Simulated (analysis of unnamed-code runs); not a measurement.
# H_i in LiBr: formation energy and charge states

An H interstitial, placed behind a Br atom, on its antibonding side (H_i) in LiBr (Fm3̄m), in a supercell of 54 atoms. The total energies were computed with PBEsol. Formation energies are given with chemical potentials of the pure elements. Each straight piece belongs to one charge state, whose charge is the slope; dots mark the transition levels.

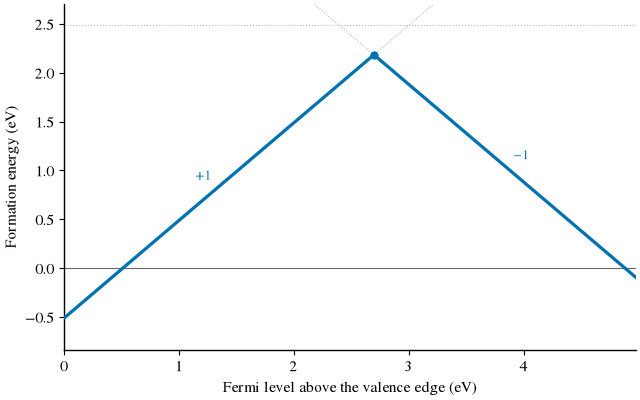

**Which charge state is the lowest with the Fermi level 3.0 eV above the valence edge, and what does the defect cost there?** −1, at 1.88 eV.

**Where is the level ε(+1/−1)?** 2.70 eV above the valence edge, which is 2.28 eV below the conduction edge.

Where a line runs below zero the crystal would take up the defect until the Fermi level has moved. Charge states from +1 to −1 were run. Only this site was run; in some charge states another one may be lower. Charged states carry corrections for the periodic images and the potential's zero, of up to 0.18 eV. The gap of 4.98 eV is that of PBEsol, which is as a rule too small; with a hybrid functional levels can move by an eV or more too. H is taken from the pure element. If one of its compounds is more stable under these conditions, the defect costs more, by the same amount in every charge state.

Measured cost of this study's runs, whether or not they are used above (Li27HBr27, 55 atoms, cutoff 420 eV), all on 4 threads of Arm Neoverse V1, shared host:

| run | level | charge | k-mesh | wall time |
| --- | --- | --- | --- | --- |
| relaxation of atoms | PBEsol | -1 | 1×1×1 | 2 min |
| SCF | PBEsol | -1 | 2×2×2 | 57 s |
| relaxation of atoms | PBEsol | +1 | 1×1×1 | 90 s |
| relaxation of atoms | PBEsol, spin-polarised | 0 | 1×1×1 | 4.9 min |
| SCF | PBEsol | +1 | 2×2×2 | 57 s |
| SCF | PBEsol, spin-polarised | 0 | 2×2×2 | 2.3 min |
